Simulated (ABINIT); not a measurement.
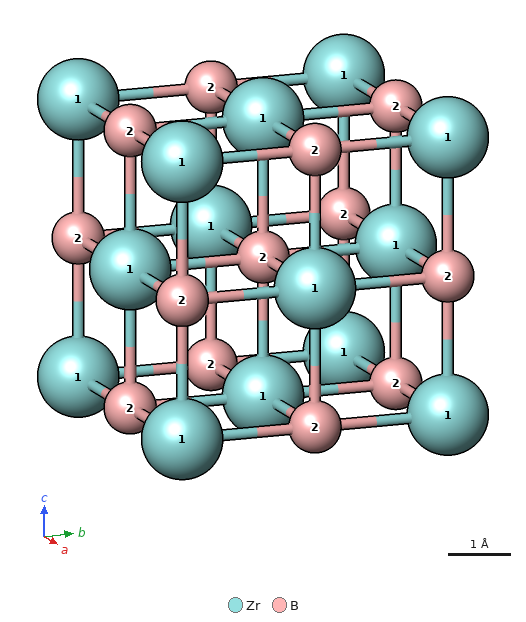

*The starting structure (ball-and-stick view of the cell 4 times as large as that of the calculation, set on its symmetry axes, seen slightly off an axis; atoms are numbered from 1 in the order of the input). An atom can appear more than once, as a periodic image.*

Geometry relaxation, with input and output: ZrB (part 1 of 2)

The run: geometry relaxation of ZrB (Fm-3m, 2 atoms in the cell). Method and program: Kohn-Sham DFT of a periodic cell, PBE, JTH PAW PBE v2.0, no spin polarisation (ABINIT 10.8.3).

The structure derives from an entry of the Crystallography Open Database.

**The input**
```
# Pseudopotentials
pp_dirpath "./"
pseudos "Zr.GGA_PBE-JTH.xml, B.GGA_PBE-JTH.xml"

# Structure
acell 3*1.0 Angstrom
rprim
     0.0000000000     2.3250000000     2.3250000000
     2.3250000000     0.0000000000     2.3250000000
     2.3250000000     2.3250000000     0.0000000000
ntypat 2
znucl 40 5
natom 2
typat 1 2
xred
     0.0000000000     0.0000000000     0.0000000000
     0.5000000000     0.5000000000     0.5000000000
chkprim 0
chksymtnons 0
tolsym 1.0e-6

# Plane-wave basis
ecut 17.0
pawecutdg 34.0
pawxcdev 0

# k points
kptopt 1
ngkpt 10 10 10
nshiftk 1
shiftk 0.0 0.0 0.0

# Exchange and correlation
ixc 11

# Bands and occupations
nband 12
occopt 3
tsmear 0.00183747

# SCF cycle
nstep 100
tolvrs 1.0e-9

# Output
iomode 3
prtwf 0
prtden 0
prteig 0
prtebands 0

# Relaxation
ionmov 2
ntime 60
tolmxf 0.0002
optcell 2
dilatmx 1.08
ecutsm 0.5
strtarget 3*-1.699465e-04 3*0.0
```

Hardware: 1 thread of Intel Xeon (Granite Rapids), 32 GiB of memory available, shared host.

Command:
```bash
abinit run.abi > log 2>&1
```

**Output**
```
.Version 10.8.3 of ABINIT
 Symmetries : space group Fm -3 m (#225); Bravais cF (face-center cubic)
================================================================================
 Values of the parameters that define the memory need of the present run
     intxc =       0    ionmov =       2      iscf =      17    lmnmax =      18
     lnmax =       6     mgfft =      27  mpssoang =       3    mqgrid =    3001
     natom =       2  nloc_mem =       2    nspden =       1   nspinor =       1
    nsppol =       1      nsym =      48    n1xccc =       1    ntypat =       2
    occopt =       3   xclevel =       2
       mpw =         728          nfft =       19683          nkpt =          47
 PAW method is used; the additional fine FFT grid is defined by:
   mgfftf=        36    nfftf =     46656
================================================================================
================================================================================

--------------------------------------------------------------------------------
------------- Echo of variables that govern the present computation ------------
--------------------------------------------------------------------------------
 -outvars: echo values of preprocessed input variables --------
            acell      1.8897261259E+00  1.8897261259E+00  1.8897261259E+00 Bohr
              amu      9.12240000E+01  1.08110000E+01
          chkprim           0
      chksymtnons           0
          dilatmx      1.08000000E+00
             ecut      1.70000000E+01 Hartree
           ecutsm      5.00000000E-01 Hartree
           ionmov           2
              ixc          11
         kptrlatt       10    0    0      0   10    0      0    0   10
          kptrlen      6.21350744E+01
            natom           2
            nband          12
            ngfft          27      27      27
          ngfftdg          36      36      36
             nkpt          47
            nstep         100
             nsym          48
            ntime          60
           ntypat           2
           occopt           3
          optcell           2
        pawecutdg      3.40000000E+01 Hartree
         pawxcdev           0
           prtden           0
        prtebands           0
           prteig           0
            prtwf           0
            rprim      0.0000000000E+00  2.3250000000E+00  2.3250000000E+00
                       2.3250000000E+00  0.0000000000E+00  2.3250000000E+00
                       2.3250000000E+00  2.3250000000E+00  0.0000000000E+00
          spgroup         225
        strtarget     -1.69946500E-04 -1.69946500E-04 -1.69946500E-04
                       0.00000000E+00  0.00000000E+00  0.00000000E+00
           tolmxf      2.00000000E-04
           tolsym      1.00000000E-06
           tolvrs      1.00000000E-09
           tsmear      1.83747000E-03 Hartree
            typat      1  2
           useylm           1
           xangst      0.0000000000E+00  0.0000000000E+00  0.0000000000E+00
                       2.3250000000E+00  2.3250000000E+00  2.3250000000E+00
            xcart      0.0000000000E+00  0.0000000000E+00  0.0000000000E+00
                       4.3936132427E+00  4.3936132427E+00  4.3936132427E+00
             xred      0.0000000000E+00  0.0000000000E+00  0.0000000000E+00
                       5.0000000000E-01  5.0000000000E-01  5.0000000000E-01
            znucl       40.00000    5.00000

================================================================================

 chkinp: Checking input parameters for consistency.

================================================================================
== DATASET  1 ==================================================================

--- !DatasetInfo
iteration_state: {dtset: 1, }
dimensions: {natom: 2, nkpt: 47, mband: 12, nsppol: 1, nspinor: 1, nspden: 1, mpw: 728, }
cutoff_energies: {ecut:  17.0, pawecutdg:  34.0, }
electrons: {nelect:   1.50000000E+01, charge:   0.00000000E+00, occopt:   3.00000000E+00, tsmear:   1.83747000E-03, }
meta: {optdriver: 0, ionmov: 2, optcell: 2, iscf: 17, paral_kgb: 0, }
...

 Exchange-correlation functional for the present dataset will be:
  GGA: Perdew-Burke-Ernzerhof functional - ixc=11
  J.P.Perdew, K.Burke, M.Ernzerhof, PRL 77, 3865 (1996)

 Real(R)+Recip(G) space primitive vectors, cartesian coordinates (Bohr,Bohr^-1):
 R(1)=  0.0000000  4.3936132  4.3936132  G(1)= -0.1138016  0.1138016  0.1138016
 R(2)=  4.3936132  0.0000000  4.3936132  G(2)=  0.1138016 -0.1138016  0.1138016
 R(3)=  4.3936132  4.3936132  0.0000000  G(3)=  0.1138016  0.1138016 -0.1138016
 Unit cell volume ucvol=  1.6962719E+02 bohr^3
 Angles (23,13,12)=  6.00000000E+01  6.00000000E+01  6.00000000E+01 degrees

 Coarse grid specifications (used for wave-functions):

 getcut: wavevector=  0.0000  0.0000  0.0000  ngfft=  27  27  27
         ecut(hartree)=     19.829   => boxcut(ratio)=   2.09057

 Fine grid specifications (used for densities):

 getcut: wavevector=  0.0000  0.0000  0.0000  ngfft=  36  36  36
         ecut(hartree)=     39.658   => boxcut(ratio)=   2.04380

--- Pseudopotential description ------------------------------------------------
- pspini: atom type   1  psp file is ./Zr.GGA_PBE-JTH.xml
 Pseudopotential format is: paw10
 basis_size (lnmax)=  6 (lmn_size= 18), orbitals=   0   0   1   1   2   2
 Spheres core radius: rc_sph= 2.22030268
 Shapefunction is BESSEL type: shapef(r,l)=aa(1,l)*jl(q(1,l)*r)+aa(2,l)*jl(q(2,l)*r)
 Radius for shape functions =  2.22030268
 Compensation charge density is not taken into account in XC energy/potential

- pspini: atom type   2  psp file is ./B.GGA_PBE-JTH.xml
 Pseudopotential format is: paw10
 basis_size (lnmax)=  4 (lmn_size=  8), orbitals=   0   0   1   1
 Spheres core radius: rc_sph= 1.70616958
 Shapefunction is SIN type: shapef(r)=[sin(pi*r/rshp)/(pi*r/rshp)]**2
 Radius for shape functions =  1.40269776
 Compensation charge density is not taken into account in XC energy/potential

   2.96918609E+02                                ecore*ucvol(ha*bohr**3)
--------------------------------------------------------------------------------

================================================================================

=== [ionmov= 2] Broyden-Fletcher-Goldfarb-Shanno method (forces)
================================================================================

--- Iteration: ( 1/60) Internal Cycle: (1/1)
--------------------------------------------------------------------------------

---SELF-CONSISTENT-FIELD CONVERGENCE--------------------------------------------

--- !BeginCycle
iteration_state: {dtset: 1, itime: 1, icycle: 1, }
solver: {iscf: 17, nstep: 100, nline: 4, wfoptalg: 10, }
tolerances: {tolvrs: 1.00E-09, }
...

     iter   Etot(hartree)      deltaE(h)  residm     nres2
 ETOT  1  -50.344622916117    -5.034E+01 3.174E-01 1.357E+01
 ETOT  2  -50.385790308160    -4.117E-02 7.708E-03 1.125E+00
 ETOT  3  -50.385495961693     2.943E-04 5.681E-03 2.004E-01
 ETOT  4  -50.385563714207    -6.775E-05 1.457E-03 2.724E-03
 ETOT  5  -50.385566783796    -3.070E-06 6.890E-04 2.669E-04
 ETOT  6  -50.385567157138    -3.733E-07 5.711E-04 5.143E-06
 ETOT  7  -50.385567136946     2.019E-08 4.875E-04 5.384E-08
 ETOT  8  -50.385567137378    -4.320E-10 3.213E-04 4.031E-09
 ETOT  9  -50.385567137380    -1.705E-12 2.340E-04 1.609E-09
 ETOT 10  -50.385567137378     1.748E-12 1.392E-04 1.130E-11

 At SCF step   10       nres2   =  1.13E-11 < tolvrs=  1.00E-09 =>converged.

 Cartesian components of stress tensor (hartree/bohr^3)
  sigma(1 1)= -1.17616000E-03  sigma(3 2)=  0.00000000E+00
  sigma(2 2)= -1.17616000E-03  sigma(3 1)=  0.00000000E+00
  sigma(3 3)= -1.17616000E-03  sigma(2 1)=  0.00000000E+00

--- !ResultsGS
iteration_state: {dtset: 1, itime: 1, icycle: 1, }
comment   : Summary of ground state results
lattice_vectors:
- [  0.0000000,   4.3936132,   4.3936132, ]
- [  4.3936132,   0.0000000,   4.3936132, ]
- [  4.3936132,   4.3936132,   0.0000000, ]
lattice_lengths: [   6.21351,    6.21351,    6.21351, ]
lattice_angles: [ 60.000,  60.000,  60.000, ] # degrees, (23, 13, 12)
lattice_volume:   1.6962719E+02
convergence: {deltae:  1.748E-12, res2:  1.130E-11, residm:  1.392E-04, diffor: null, }
etotal    :  -5.03855671E+01
entropy   :   0.00000000E+00
fermie    :   4.12875171E-01
cartesian_stress_tensor: # hartree/bohr^3
- [ -1.17616000E-03,   0.00000000E+00,   0.00000000E+00, ]
- [  0.00000000E+00,  -1.17616000E-03,   0.00000000E+00, ]
- [  0.00000000E+00,   0.00000000E+00,  -1.17616000E-03, ]
pressure_GPa:   3.4604E+01
xred      :
- [  0.0000E+00,   0.0000E+00,   0.0000E+00, Zr]
- [  5.0000E-01,   5.0000E-01,   5.0000E-01,  B]
cartesian_forces: # hartree/bohr
- [ -0.00000000E+00,  -0.00000000E+00,  -0.00000000E+00, ]
- [ -0.00000000E+00,  -0.00000000E+00,  -0.00000000E+00, ]
force_length_stats: {min:   0.00000000E+00, max:   0.00000000E+00, mean:   0.00000000E+00, }
...

 Integrated electronic density in atomic spheres:
 ------------------------------------------------
 Atom  Sphere_radius  Integrated_density
    1        2.22030          9.20040319
    2        1.70617          1.81208533

---OUTPUT-----------------------------------------------------------------------

 Cartesian coordinates (xcart) [bohr]
  0.00000000000000E+00  0.00000000000000E+00  0.00000000000000E+00
  4.39361324273559E+00  4.39361324273559E+00  4.39361324273559E+00
 Reduced coordinates (xred)
  0.00000000000000E+00  0.00000000000000E+00  0.00000000000000E+00
  5.00000000000000E-01  5.00000000000000E-01  5.00000000000000E-01
 Cartesian forces (fcart) [Ha/bohr]; max,rms= 0.00000E+00 0.00000E+00 (free atoms)
 -0.00000000000000E+00 -0.00000000000000E+00 -0.00000000000000E+00
 -0.00000000000000E+00 -0.00000000000000E+00 -0.00000000000000E+00
 Gradient of E wrt nuclear positions in reduced coordinates (gred)
  0.00000000000000E+00  0.00000000000000E+00  0.00000000000000E+00
  0.00000000000000E+00  0.00000000000000E+00  0.00000000000000E+00
 Scale of Primitive Cell (acell) [bohr]
  1.88972612590778E+00  1.88972612590778E+00  1.88972612590778E+00
 Real space primitive translations (rprimd) [bohr]
  0.00000000000000E+00  4.39361324273559E+00  4.39361324273559E+00
  4.39361324273559E+00  0.00000000000000E+00  4.39361324273559E+00
  4.39361324273559E+00  4.39361324273559E+00  0.00000000000000E+00
 Unitary Cell Volume (ucvol) [Bohr^3]=  1.69627190628771E+02
 Angles (23,13,12)= [degrees]
  6.00000000000000E+01  6.00000000000000E+01  6.00000000000000E+01
 Lengths [Bohr]
  6.21350743569871E+00  6.21350743569871E+00  6.21350743569871E+00
 Stress tensor in cartesian coordinates (strten) [Ha/bohr^3]
 -1.17615999869044E-03  0.00000000000000E+00  0.00000000000000E+00
  0.00000000000000E+00 -1.17615999869044E-03  0.00000000000000E+00
  0.00000000000000E+00  0.00000000000000E+00 -1.17615999869044E-03
 Total energy (etotal) [Ha]= -5.03855671373783E+01

--- Iteration: ( 2/60) Internal Cycle: (1/1)
--------------------------------------------------------------------------------

---SELF-CONSISTENT-FIELD CONVERGENCE--------------------------------------------

--- !BeginCycle
iteration_state: {dtset: 1, itime: 2, icycle: 1, }
solver: {iscf: 17, nstep: 100, nline: 4, wfoptalg: 10, }
tolerances: {tolvrs: 1.00E-09, }
...

     iter   Etot(hartree)      deltaE(h)  residm     nres2
 ETOT  1  -50.425535859382    -5.043E+01 5.337E-03 8.348E+00
 ETOT  2  -50.398133193158     2.740E-02 2.767E-04 4.659E-01
 ETOT  3  -50.397935525456     1.977E-04 7.444E-05 5.340E-02
 ETOT  4  -50.397947552510    -1.203E-05 4.663E-03 1.662E-03
 ETOT  5  -50.397946950747     6.018E-07 1.883E-04 4.327E-05
 ETOT  6  -50.397947147231    -1.965E-07 1.571E-05 6.967E-06
 ETOT  7  -50.397947135183     1.205E-08 4.077E-06 4.387E-07
 ETOT  8  -50.397947135392    -2.086E-10 6.788E-06 2.602E-09
 ETOT  9  -50.397947135424    -3.231E-11 1.693E-06 3.277E-10

 At SCF step    9       nres2   =  3.28E-10 < tolvrs=  1.00E-09 =>converged.

 Cartesian components of stress tensor (hartree/bohr^3)
  sigma(1 1)= -4.36879361E-04  sigma(3 2)=  0.00000000E+00
  sigma(2 2)= -4.36879361E-04  sigma(3 1)=  0.00000000E+00
  sigma(3 3)= -4.36879361E-04  sigma(2 1)=  0.00000000E+00

--- !ResultsGS
iteration_state: {dtset: 1, itime: 2, icycle: 1, }
comment   : Summary of ground state results
lattice_vectors:
- [  0.0000000,   4.5262406,   4.5262406, ]
- [  4.5262406,   0.0000000,   4.5262406, ]
- [  4.5262406,   4.5262406,   0.0000000, ]
lattice_lengths: [   6.40107,    6.40107,    6.40107, ]
lattice_angles: [ 60.000,  60.000,  60.000, ] # degrees, (23, 13, 12)
lattice_volume:   1.8545686E+02
convergence: {deltae: -3.231E-11, res2:  3.277E-10, residm:  1.693E-06, diffor: null, }
etotal    :  -5.03979471E+01
entropy   :   0.00000000E+00
fermie    :   3.72679870E-01
cartesian_stress_tensor: # hartree/bohr^3
- [ -4.36879361E-04,   0.00000000E+00,   0.00000000E+00, ]
- [  0.00000000E+00,  -4.36879361E-04,   0.00000000E+00, ]
- [  0.00000000E+00,   0.00000000E+00,  -4.36879361E-04, ]
pressure_GPa:   1.2853E+01
xred      :
- [  0.0000E+00,   0.0000E+00,   0.0000E+00, Zr]
- [  5.0000E-01,   5.0000E-01,   5.0000E-01,  B]
cartesian_forces: # hartree/bohr
- [ -0.00000000E+00,  -0.00000000E+00,  -0.00000000E+00, ]
- [ -0.00000000E+00,  -0.00000000E+00,  -0.00000000E+00, ]
force_length_stats: {min:   0.00000000E+00, max:   0.00000000E+00, mean:   0.00000000E+00, }
...

 Integrated electronic density in atomic spheres:
 ------------------------------------------------
 Atom  Sphere_radius  Integrated_density
    1        2.22030          9.08842654
    2        1.70617          1.74687611

---OUTPUT-----------------------------------------------------------------------
```
